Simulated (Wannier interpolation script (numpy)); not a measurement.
# Spin Hall conductivity of HgPt

HgPt, tetragonal, space group P4/mmm (No. 123); a = 2.971 Å and c = 3.825 Å. PBE with spin–orbit coupling in the unnamed code, Wannier interpolation from 5 × 5 × 4 to 50 × 50 × 40 k-points, with Fermi occupations at 300 K. In σ^z_xy the upper letter is the direction of the spin, the lower ones those of current and field. The unit, (ħ/e) S/cm, gives half the numbers of ħ/2e. Here x lies along a and z along c.

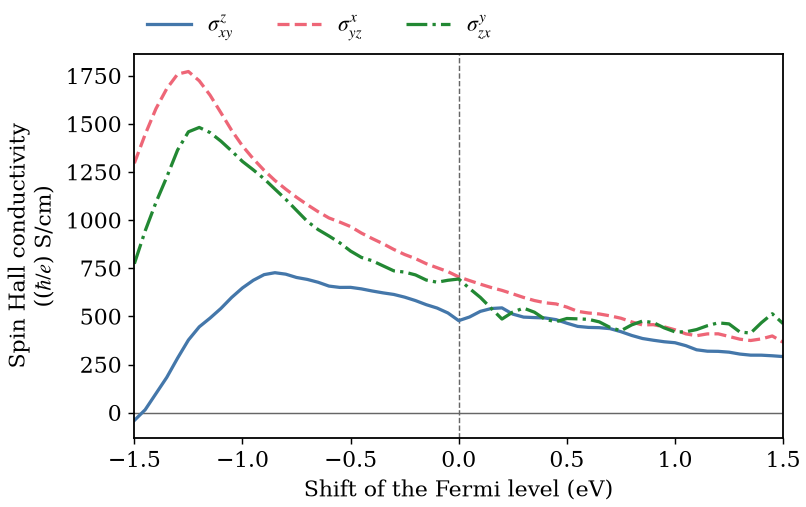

At the Fermi level the component σ^z_xy is 478 (ħ/e) S/cm. Within 0.1 eV to either side it lies between 478 and 544 (ħ/e) S/cm. σ^z_xy changes sign at about −1.45 eV. σ^z_xy lies farthest from zero at −0.85 eV, with 727 (ħ/e) S/cm. Other potentials or Wannier functions can move such values by a tenth or more. Small kinks in the curve can come from the finite mesh. The other components shown are σ^x_yz = 705 and σ^y_zx = 694 (ħ/e) S/cm at the Fermi level, so the response depends on how spin and current lie to the crystal axes. Moving along the axis means filling or emptying the same bands, so it only hints at what an alloy would do. What impurities add to the effect isn't part of this sum.

Unless a measurement is named, the values are calculated.

Measured cost: 65 s on 2 threads of Arm Neoverse V1, shared host (Wannier interpolation script, sums over meshes up to 50×50×40, PBE, spin-orbit, HgPt, 2 atoms, k-mesh 5×5×4, cutoff 420 eV). The earlier runs whose files it reads are not counted.
